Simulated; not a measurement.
# C₂H₅O−: a spread of methods and bases

Aim: run C₂H₅O− under a spread of inputs, and see what each costs and gives.

Program: an electronic-structure code, Gaussian basis. Level of theory: the settings change from run to run. These are calculated values, not measurements.

### Step 1. The relaxed structure

The geometry comes from an earlier relaxation with PBE0-D4 in a triple-zeta def2 set; it is a stationary point, not always the lowest conformer.

SMILES `CC[O-]`, 8 atoms, charge -1, spin multiplicity 1.

Atoms are counted from 1 here; the program's logs count them from 0.

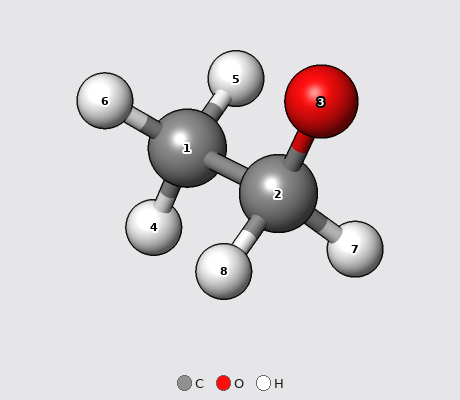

The geometry (carbon grey, oxygen red, hydrogen white); atoms are numbered from 1 in the order of the file.

### Step 2. r2SCANh/def2-SVP

Set apart from the defaults: atoms shaken by 0.08 Å, D4 dispersion, relativity set to none, high accuracy.

The input, in.yaml:

```yaml
crystal:
  periodic: [false, false, false]
  atoms:
    - {symbol: C, position_ang: [-0.483268, 0.684312, -0.317066]}
    - {symbol: C, position_ang: [0.482263, -0.630289, 0.297463]}
    - {symbol: O, position_ang: [1.734365, -0.243338, 0.439509]}
    - {symbol: H, position_ang: [-1.459615, 0.253624, -0.570915]}
    - {symbol: H, position_ang: [0.034167, 0.914325, -1.160611]}
    - {symbol: H, position_ang: [-0.410270, 1.458707, 0.480250]}
    - {symbol: H, position_ang: [0.438544, -1.276679, -0.570873]}
    - {symbol: H, position_ang: [-0.032177, -1.067347, 1.136079]}
basis:
  gaussian: {orbitals: def2-SVP}
total_charge: -1
hamiltonian: {xc: {name: r2SCANh}, dispersion: d4, pseudopotentials: {relativity: none}}
accuracy: high
output: {forces: true}
```

Command:

```bash
> dft run in.yaml --threads 2 --pin off --events-out ev --progress --plain --max-ram 32768MiB --backend cpu
```

Standard output, shortened:

```text
Functional definition: r2SCANh
  name "r2SCANh"
  cite "Bursch, Neugebauer, Ehlert & Grimme, J. Chem. Phys. 156, 134105 (2022) doi:10.1063/5.0086040"
  cite "Furness, Kaplan, Ning, Perdew & Sun, J. Phys. Chem. Lett. 11, 8208 (2020) doi:10.1021/acs.jpclett.0c02405"
  cite "Furness, Kaplan, Ning, Perdew & Sun, J. Phys. Chem. Lett. 11, 9248 (2020) doi:10.1021/acs.jpclett.0c03077"
  parent r2scan
[...]
1621 factors; integrals over basis functions are off by at most 3.5e-9 eV
[...]
mean field -4194.82374950 eV, -154.1569294405 hartree, gradient 2.2e-8 eV, S^2 0.000000; 0 other end points of the search recorded, 0 dependent functions left out
[...]
reference -4194.82375007 eV, -154.1569294613 hartree; 13, 13 occupied and 54, 54 virtual orbitals, 1621 factors
Total energy: -4194.85298217 eV, -154.1580037211 hartree
Atom 0 at    -0.483268     0.684312    -0.317066 Å, force    -0.500849    -2.842788     4.117815 eV/Å
Atom 1 at     0.482263    -0.630289     0.297463 Å, force     2.705021     3.668941    -2.208942 eV/Å
Atom 2 at     1.734365    -0.243338     0.439509 Å, force    -0.494870     0.029333     0.970319 eV/Å
Atom 3 at    -1.459615     0.253624    -0.570915 Å, force    -0.630499     0.545798     0.140517 eV/Å
Atom 4 at     0.034167     0.914325    -1.160611 Å, force     1.809702     1.126617    -2.780102 eV/Å
Atom 5 at    -0.410270     1.458707     0.480250 Å, force    -0.445687    -0.135396    -0.579491 eV/Å
Atom 6 at     0.438544    -1.276679    -0.570873 Å, force    -1.181156    -1.692133    -1.108644 eV/Å
Atom 7 at    -0.032177    -1.067347     1.136079 Å, force    -1.261662    -0.700371     1.448527 eV/Å
Dipole moment:    -0.554541     0.057373    -0.143216 e Å
```

It took 5.5 s on 2 threads, shared host.

Largest force 5.065 eV/Å.

### Step 3. wB97X/x2c-TZVPPall

Options: unrestricted orbitals.

The input, in.yaml:

```yaml
crystal:
  periodic: [false, false, false]
  atoms:
    - {symbol: C, position_ang: [-0.440689, 0.576294, -0.257985]}
    - {symbol: C, position_ang: [0.455526, -0.573592, 0.261846]}
    - {symbol: O, position_ang: [1.696464, -0.211114, 0.553346]}
    - {symbol: H, position_ang: [-1.463567, 0.233940, -0.488632]}
    - {symbol: H, position_ang: [0.003415, 1.006642, -1.163946]}
    - {symbol: H, position_ang: [-0.492739, 1.370915, 0.496442]}
    - {symbol: H, position_ang: [0.369447, -1.383922, -0.532341]}
    - {symbol: H, position_ang: [-0.127847, -1.019182, 1.131261]}
basis:
  gaussian: {orbitals: x2c-TZVPPall}
total_charge: -1
magnetization: {spin_polarized: true, initial_magnetization: 0}
hamiltonian: {xc: {name: wB97X}}
```

Launched as before.

Standard output, shortened:

```text
Functional definition: wB97X
  name "wB97X"
  cite "Chai & Head-Gordon, J. Chem. Phys. 128, 084106 (2008) doi:10.1063/1.2834918"
  cite "Becke, J. Chem. Phys. 107, 8554 (1997) doi:10.1063/1.475007"
[...]
  # The coefficients of nought are those of the uniform gas.
[...]
      + exact_x_lr(omega)
[...]
      + integral(e_c_pw_opposite_spin*poly(b97_u_opposite, 1, cos1, cos2, cos3, cos4))
806 factors; their error is unknown
210 factors; integrals over basis functions are off by at most 1.2e-5 eV
[...]
mean field -4204.78246294 eV, -154.5229054093 hartree, gradient 5.5e-5 eV, S^2 0.000000; 0 other end points of the search recorded, 0 dependent functions left out
reference -4204.78243516 eV, -154.5229043881 hartree; 13, 13 occupied and 150, 150 virtual orbitals, 806 factors
Total energy: -4204.78243516 eV, -154.5229043881 hartree
Relativity: scalar
```

Run time: 8.6 s. Hardware: 2 threads, shared host; peak memory 0.44 GiB.

⟨S²⟩ 0.000.

### Step 4. PBEsol/cc-pVTZ

Options: multiplicity 3, a point charge of 1.00 e beside it.

in.yaml: that of step 3 with these lines changed.

```diff
@@ -12,5 +12,6 @@
 basis:
-  gaussian: {orbitals: x2c-TZVPPall}
+  gaussian: {orbitals: cc-pVTZ, point_charges: [{charge: 1.00, position_ang: [4.438, -0.971, 0.487]}]}
 total_charge: -1
-magnetization: {spin_polarized: true, initial_magnetization: 0}
-hamiltonian: {xc: {name: wB97X}}
+magnetization: {spin_polarized: true, initial_magnetization: 2}
+hamiltonian: {xc: {name: PBEsol}}
+output: {forces: true}
```

Launched as before.

Standard output, shortened:

```text
Functional definition: PBEsol
  name "PBEsol"
  cite "Perdew et al., Phys. Rev. Lett. 100, 136406 (2008) doi:10.1103/PhysRevLett.100.136406"
  cite "Perdew, Burke & Ernzerhof, Phys. Rev. Lett. 77, 3865 (1996) doi:10.1103/PhysRevLett.77.3865"
  parent pbesol
[...]
795 factors; their error is unknown
[...]
mean field -4181.63887006 eV, -153.6723940580 hartree, gradient 9.2e-6 eV, S^2 2.002705; 5 other end points of the search recorded, 0 dependent functions left out
[...]
reference -4181.63890679 eV, -153.6723954079 hartree; 14, 12 occupied and 146, 148 virtual orbitals, 795 factors
Total energy: -4181.63890679 eV, -153.6723954079 hartree
Atom 0 at    -0.440689     0.576294    -0.257985 Å, force     0.492214    -0.163634     0.370226 eV/Å
Atom 1 at     0.455526    -0.573592     0.261846 Å, force    -1.022552     2.444808    -0.782585 eV/Å
Atom 2 at     1.696464    -0.211114     0.553346 Å, force     1.200950    -0.803424     0.222293 eV/Å
Atom 3 at    -1.463567     0.233940    -0.488632 Å, force    -0.186807    -0.312735     0.002913 eV/Å
Atom 4 at     0.003415     1.006642    -1.163946 Å, force     0.151180     0.005952    -0.391819 eV/Å
Atom 5 at    -0.492739     1.370915     0.496442 Å, force    -0.092388     0.190253     0.278662 eV/Å
Atom 6 at     0.369447    -1.383922    -0.532341 Å, force     0.468421    -0.914370    -0.054220 eV/Å
Atom 7 at    -0.127847    -1.019182     1.131261 Å, force     0.214986    -0.669251     0.379315 eV/Å
Dipole moment:    -0.296634     0.575017     0.019433 e Å
```

It took 12 s on 2 threads, shared host.

Largest force 2.763 eV/Å, ⟨S²⟩ 2.003.

### Step 5. SPW92/6-31G

Set apart from the defaults: atoms shaken by 0.03 Å, high accuracy.

The input, in.yaml:

```yaml
crystal:
  periodic: [false, false, false]
  atoms:
    - {symbol: C, position_ang: [-0.455241, 0.622638, -0.294090]}
    - {symbol: C, position_ang: [0.415550, -0.596306, 0.245907]}
    - {symbol: O, position_ang: [1.720104, -0.246283, 0.583751]}
    - {symbol: H, position_ang: [-1.491915, 0.205980, -0.473982]}
    - {symbol: H, position_ang: [0.029266, 1.000144, -1.120890]}
    - {symbol: H, position_ang: [-0.510588, 1.347118, 0.487595]}
    - {symbol: H, position_ang: [0.357110, -1.357599, -0.523236]}
    - {symbol: H, position_ang: [-0.148139, -1.017247, 1.143673]}
basis:
  gaussian: {orbitals: 6-31G}
total_charge: -1
hamiltonian: {xc: {name: SPW92}}
accuracy: high
```

Same command.

Standard output:

```text
Functional definition: SPW92
  name "SPW92"
  cite "Dirac, Proc. Camb. Phil. Soc. 26, 376 (1930) doi:10.1017/S0305004100016108"
  cite "Slater, Phys. Rev. 81, 385 (1951) doi:10.1103/PhysRev.81.385"
  cite "Perdew & Wang, Phys. Rev. B 45, 13244 (1992) doi:10.1103/PhysRevB.45.13244"
  exchange = slater_x
  correlation = pw_c
953 factors; integrals over basis functions are off by at most 3.1e-9 eV
mean field evaluation 1: about -4161.6890 eV, gradient 3.3e1 eV
mean field evaluation 2: about -4143.6700 eV, gradient 9.5e1 eV
mean field evaluation 4: about -4164.2831 eV, gradient 4.6e0 eV
mean field evaluation 8: about -4164.3121 eV, gradient 1.6e-1 eV
mean field evaluation 16: about -4164.3122 eV, gradient 4.0e-6 eV
mean field -4164.31215023 eV, -153.0356488487 hartree, gradient 2.6e-8 eV, S^2 0.000000; 0 other end points of the search recorded, 0 dependent functions left out
reference -4164.31215226 eV, -153.0356489236 hartree; 13, 13 occupied and 24, 24 virtual orbitals, 953 factors
Total energy: -4164.31215226 eV, -153.0356489236 hartree
```

Run time: 1.5 s. Hardware: 2 threads, shared host.

### Step 6. wPBEh/cc-pVDZ

Options: charge 0, multiplicity 2, restricted open-shell orbitals, atoms shaken by 0.03 Å, a point charge of 2.00 e beside it.

The input, in.yaml:

```yaml
crystal:
  periodic: [false, false, false]
  atoms:
    - {symbol: C, position_ang: [-0.454222, 0.560102, -0.243235]}
    - {symbol: C, position_ang: [0.428588, -0.561163, 0.251513]}
    - {symbol: O, position_ang: [1.702965, -0.222401, 0.555145]}
    - {symbol: H, position_ang: [-1.491409, 0.274143, -0.504019]}
    - {symbol: H, position_ang: [0.076223, 1.005308, -1.176086]}
    - {symbol: H, position_ang: [-0.460972, 1.349386, 0.498784]}
    - {symbol: H, position_ang: [0.351196, -1.376538, -0.480930]}
    - {symbol: H, position_ang: [-0.124677, -0.983964, 1.134135]}
basis:
  gaussian: {orbitals: cc-pVDZ, point_charges: [{charge: 2.00, position_ang: [5.852, 0.082, 0.449]}]}
magnetization: {spin_polarized: false, initial_magnetization: 1}
hamiltonian: {xc: {name: wPBEh}}
output: {forces: true}
```

The command is unchanged.

Standard output, shortened:

```text
Functional definition: wPBEh
  name "wPBEh"
  cite "Heyd, Scuseria & Ernzerhof, J. Chem. Phys. 118, 8207 (2003) doi:10.1063/1.1564060"
  cite "Krukau, Vydrov, Izmaylov & Scuseria, J. Chem. Phys. 125, 224106 (2006) doi:10.1063/1.2404663"
  cite "Heyd & Scuseria, J. Chem. Phys. 120, 7274 (2004) doi:10.1063/1.1668634"
  cite "Ernzerhof & Perdew, J. Chem. Phys. 109, 3313 (1998) doi:10.1063/1.476928"
  cite "Perdew, Burke & Ernzerhof, Phys. Rev. Lett. 77, 3865 (1996) doi:10.1103/PhysRevLett.77.3865"
  parent pbe
[...]
603 factors; integrals over basis functions are off by at most 1.0e-3 eV
63 factors; integrals over basis functions are off by at most 4.3e-7 eV
[...]
mean field -4196.72559399 eV, -154.2268209365 hartree, gradient 2.9e-6 eV, S^2 0.750000; 3 other end points of the search recorded, 0 dependent functions left out
[...]
reference -4196.72562056 eV, -154.2268219129 hartree; 13, 12 occupied and 54, 55 virtual orbitals, 603 factors
Total energy: -4196.72562056 eV, -154.2268219129 hartree
Atom 0 at    -0.454222     0.560102    -0.243235 Å, force     1.214699     1.092150    -1.708335 eV/Å
Atom 1 at     0.428588    -0.561163     0.251513 Å, force    -1.346039     0.287594    -0.245822 eV/Å
Atom 2 at     1.702965    -0.222401     0.555145 Å, force     0.207500    -0.293802     0.146347 eV/Å
Atom 3 at    -1.491409     0.274143    -0.504019 Å, force     0.396083    -0.103402     0.091784 eV/Å
Atom 4 at     0.076223     1.005308    -1.176086 Å, force    -1.074976    -0.541662     1.156412 eV/Å
Atom 5 at    -0.460972     1.349386     0.498784 Å, force    -0.259986     0.534430     0.370262 eV/Å
Atom 6 at     0.351196    -1.376538    -0.480930 Å, force     0.485618    -0.745642    -0.060986 eV/Å
Atom 7 at    -0.124677    -0.983964     1.134135 Å, force     0.728909    -0.211582     0.216283 eV/Å
Dipole moment:    -0.674490    -0.120081    -0.089241 e Å
```

Run time: 7 s. Hardware: 2 threads, shared host.

Largest force 2.364 eV/Å, dipole 3.32 D.

(Part 1 of 2 ends here.)
